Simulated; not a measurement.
# CH₅B₂NS: a spread of methods and bases, part 2 of 2

Gaussian basis; the settings change from run to run.

### 9 B2PLYP/6-31G*

This run has atoms shaken by 0.15 Å.

Contents of in.yaml:

```yaml
crystal:
  periodic: [false, false, false]
  atoms:
    - {symbol: B, position_ang: [-1.338563, -0.384950, 0.657214]}
    - {symbol: N, position_ang: [-0.107538, -1.140653, 0.688693]}
    - {symbol: B, position_ang: [0.861174, 0.240967, 0.304345]}
    - {symbol: C, position_ang: [0.711711, 0.724479, -1.035053]}
    - {symbol: S, position_ang: [1.263978, 0.557723, -2.413301]}
    - {symbol: H, position_ang: [-2.347709, -1.265540, 0.987126]}
    - {symbol: H, position_ang: [-1.578792, 0.669600, -0.580263]}
    - {symbol: H, position_ang: [0.041364, -1.589573, 1.245130]}
    - {symbol: H, position_ang: [2.402942, -0.260451, 0.668468]}
    - {symbol: H, position_ang: [0.604883, 2.047364, -0.753254]}
basis:
  gaussian: {orbitals: "6-31G*"}
hamiltonian: {xc: {name: B2PLYP}}
output: {forces: true}
```

Started as:

```sh
> dft run in.yaml --threads 2 --pin off --events-out ev --progress --plain --max-ram 4352MiB
```

What it wrote:

```text
Functional definition: B2PLYP
  name "B2PLYP"
  cite "Grimme, J. Chem. Phys. 124, 034108 (2006) doi:10.1063/1.2148954"
  cite "Becke, Phys. Rev. A 38, 3098 (1988) doi:10.1103/PhysRevA.38.3098"
  cite "Lee, Yang & Parr, Phys. Rev. B 37, 785 (1988) doi:10.1103/PhysRevB.37.785"
  parameter a = 0.53
  parameter c = 0.27
  exchange = (1 - a)*b88_x + a*exact_x
  correlation = (1 - c)*lyp_c + c*(mp2_os + mp2_ss)
892 factors; integrals over basis functions are off by at most 9.5e-4 eV
mean field evaluation 1: about -14765.4440 eV, gradient 5.1e1 eV
mean field evaluation 2: about -14765.4919 eV, gradient 5.1e1 eV
mean field evaluation 4: about -14771.2351 eV, gradient 6.4e0 eV
mean field evaluation 8: about -14771.3588 eV, gradient 2.1e-1 eV
mean field evaluation 16: about -14771.3591 eV, gradient 5.6e-4 eV
mean field -14771.35906780 eV, -542.8374333547 hartree, gradient 3.5e-6 eV, S^2 0.000000; 0 other end points of the search recorded, 0 dependent functions left out
9 core orbitals not correlated: weight in the atoms' cores, before any rotation towards them, 1.000 or more for the frozen orbitals, at most 0.000 for the correlated occupied ones
reference -14771.35923665 eV, -542.8374395598 hartree; 13, 13 occupied and 67, 67 virtual orbitals, 892 factors
second order -20.06036547 eV of doubles, -0.00000000 eV of singles
the calculation of the forces begins
Total energy: -14776.77553532 eV, -543.0364848649 hartree
Atom 0 at    -1.338563    -0.384950     0.657214 Å, force    -2.442814    -3.139270    -3.253988 eV/Å
Atom 1 at    -0.107538    -1.140653     0.688693 Å, force    -6.292539    28.441286   -27.208910 eV/Å
Atom 2 at     0.861174     0.240967     0.304345 Å, force     2.489765    -8.735375     2.844743 eV/Å
Atom 3 at     0.711711     0.724479    -1.035053 Å, force    -1.437811     7.033663     4.597875 eV/Å
Atom 4 at     1.263978     0.557723    -2.413301 Å, force     2.090613    -1.741430    -6.987091 eV/Å
Atom 5 at    -2.347709    -1.265540     0.987126 Å, force     1.314250     2.667376    -0.004257 eV/Å
Atom 6 at    -1.578792     0.669600    -0.580263 Å, force     0.507540    -2.147357     3.342704 eV/Å
Atom 7 at     0.041364    -1.589573     1.245130 Å, force     7.427510   -21.764406    26.891350 eV/Å
Atom 8 at     2.402942    -0.260451     0.668468 Å, force    -3.312789     1.996373    -0.181085 eV/Å
Atom 9 at     0.604883     2.047364    -0.753254 Å, force    -0.343725    -2.610861    -0.041340 eV/Å
Dipole moment:     0.096295     0.098572     0.458214 e Å
```

Run time: 4.6 s. Hardware: 2 threads of Arm Neoverse V2, shared host.

Largest force 39.860 eV/Å, dipole 2.30 D.

### 10 B2GP-PLYP/def2-TZVPD

This run has coordinates scaled by 0.96.

Contents of in.yaml:

```yaml
crystal:
  periodic: [false, false, false]
  atoms:
    - {symbol: B, position_ang: [-1.440408, -0.446393, 0.385636]}
    - {symbol: N, position_ang: [-0.141857, -0.733088, 0.659577]}
    - {symbol: B, position_ang: [0.957536, -0.062074, 0.206019]}
    - {symbol: C, position_ang: [0.846578, 1.043377, -0.793640]}
    - {symbol: S, position_ang: [1.282506, 0.645670, -2.228031]}
    - {symbol: H, position_ang: [-2.271238, -1.089466, 0.847116]}
    - {symbol: H, position_ang: [-1.676777, 0.443494, -0.298557]}
    - {symbol: H, position_ang: [0.031288, -1.486286, 1.245651]}
    - {symbol: H, position_ang: [1.999920, -0.374578, 0.573886]}
    - {symbol: H, position_ang: [0.492326, 2.010193, -0.594875]}
basis:
  gaussian: {orbitals: def2-TZVPD}
hamiltonian: {xc: {name: B2GP-PLYP}}
```

Launched as before.

What it wrote:

```text
Functional definition: B2GP-PLYP
  name "B2GP-PLYP"
  cite "Karton, Tarnopolsky, Lamère, Schatz & Martin, J. Phys. Chem. A 112, 12868 (2008) doi:10.1021/jp801805p"
  cite "Becke, Phys. Rev. A 38, 3098 (1988) doi:10.1103/PhysRevA.38.3098"
  cite "Lee, Yang & Parr, Phys. Rev. B 37, 785 (1988) doi:10.1103/PhysRevB.37.785"
  parameter a = 0.65
  parameter c = 0.36
  exchange = (1 - a)*b88_x + a*exact_x
  correlation = (1 - c)*lyp_c + c*(mp2_os + mp2_ss)
1581 factors; integrals over basis functions are off by at most 9.2e-4 eV
mean field evaluation 1: about -14775.7735 eV, gradient 5.0e1 eV
mean field evaluation 2: about -14775.8467 eV, gradient 5.0e1 eV
mean field evaluation 4: about -14781.0683 eV, gradient 5.0e0 eV
mean field evaluation 8: about -14781.1398 eV, gradient 4.9e-1 eV
mean field evaluation 16: about -14781.1406 eV, gradient 6.8e-4 eV
mean field -14781.14057006 eV, -543.1968969328 hartree, gradient 1.7e-6 eV, S^2 0.000000; 0 other end points of the search recorded, 0 dependent functions left out
9 core orbitals not correlated: weight in the atoms' cores, before any rotation towards them, 1.000 or more for the frozen orbitals, at most 0.000 for the correlated occupied ones
reference -14781.14071268 eV, -543.1969021741 hartree; 13, 13 occupied and 217, 217 virtual orbitals, 1581 factors
second order -22.55071929 eV of doubles, -0.00000000 eV of singles
Total energy: -14789.25897163 eV, -543.4952426875 hartree
```

Run time: 12 s. Hardware: 2 threads of Arm Neoverse V2, shared host; peak memory 0.71 GiB.

### 11 All runs side by side

```tsv
level	charge	multiplicity	geometry	functions	energy (eV)	time
wB97X-V/ANO-RCC-VTZP	0	1	shaken	224	-14818.319	19 s
wB97M-V/pcseg-2	0	1	relaxed	224	-14796.499	9.5 s
rPW86-PBE/def2-mTZVP	0	1	shaken	113	-14810.620	4.1 s
SVWN5/def2-TZVPD	1	2	relaxed, point charge	239	-14712.065	3.3 s
B97/STO-3G	-1	2	relaxed	34	-14622.181	2.7 s
PBE0/cc-pVTZ	0	1	relaxed	224	-14789.971	4.9 s
revPBE0/6-31G*	0	3	relaxed	89	-14791.919	3.5 s
B2PLYP/6-31G*	0	1	shaken	89	-14776.776	4.6 s
B2GP-PLYP/def2-TZVPD	0	1	scaled	239	-14789.259	12 s
```

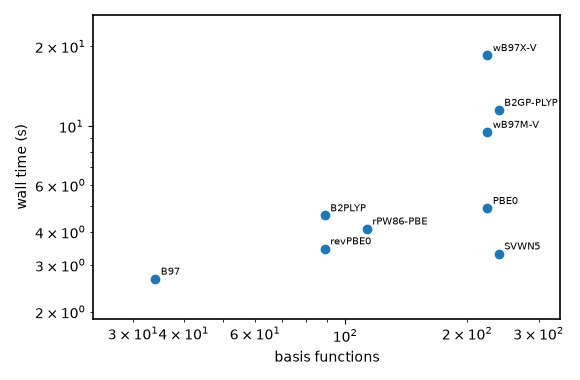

Wall time against the number of basis functions (shared host).

### 12 What came out

The summary covers parts 1 to 2.

| quantity | value |
| --- | --- |
| runs | 9 |
| quickest | B97/STO-3G, 2.7 s |
| slowest | wB97X-V/ANO-RCC-VTZP, 19 s |
| spread of total energies, same state and geometry | 6.5 eV |
| dipole, same state and geometry | 2.26 to 2.32 D |

wB97X-V/ANO-RCC-VTZP took 7 times as long as B97/STO-3G. The jobs differ in tasks and options as well as level. Total energies at one charge and spin differ by 7 eV between levels, so only differences within one level mean anything. At the PBE0-D4/def2-TZVP geometry and in the same state, runs without warnings or point charges leave forces up to 0.25 eV/Å (wB97M-V/pcseg-2), against 39.9 eV/Å where the atoms were moved.
